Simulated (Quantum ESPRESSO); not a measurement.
# Electron bands of Mg₂Si

Mg₂Si, cubic, space group Fm3̄m (No. 225), with a = 6.350 Å. These bands were calculated in Quantum ESPRESSO with the PBE functional (a plane-wave cutoff of 1034 eV). Dots are the computed points. Zero is the top of the valence band.

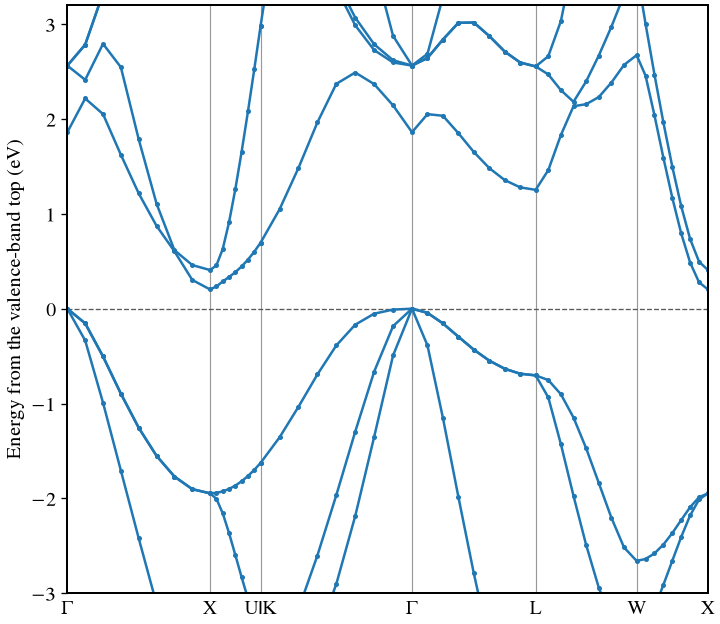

On the lines shown, the highest filled state is at Γ, the lowest empty one at X. That makes an indirect gap of 0.20 eV. Vertical transitions start at 1.86 eV, at Γ. Gaps from PBE tend to fall short of measured ones, often by a third or more.

Wall times in the study that this comes from, which may hold more runs than are used here (Quantum ESPRESSO's pw.x, PBE, Mg2Si, 3 atoms, cutoff 76 Ry), all on 4 MPI ranks of Arm Neoverse V1, shared host:

| run | k-mesh | wall time |
| --- | --- | --- |
| SCF | 6×6×6 | 7.1 s |
| bands at fixed density | – | 6.5 s |

Each time is that of one step. Some steps read the files of earlier runs, which need not all be listed here.

[This study's Quantum ESPRESSO runs used version 7.5.]
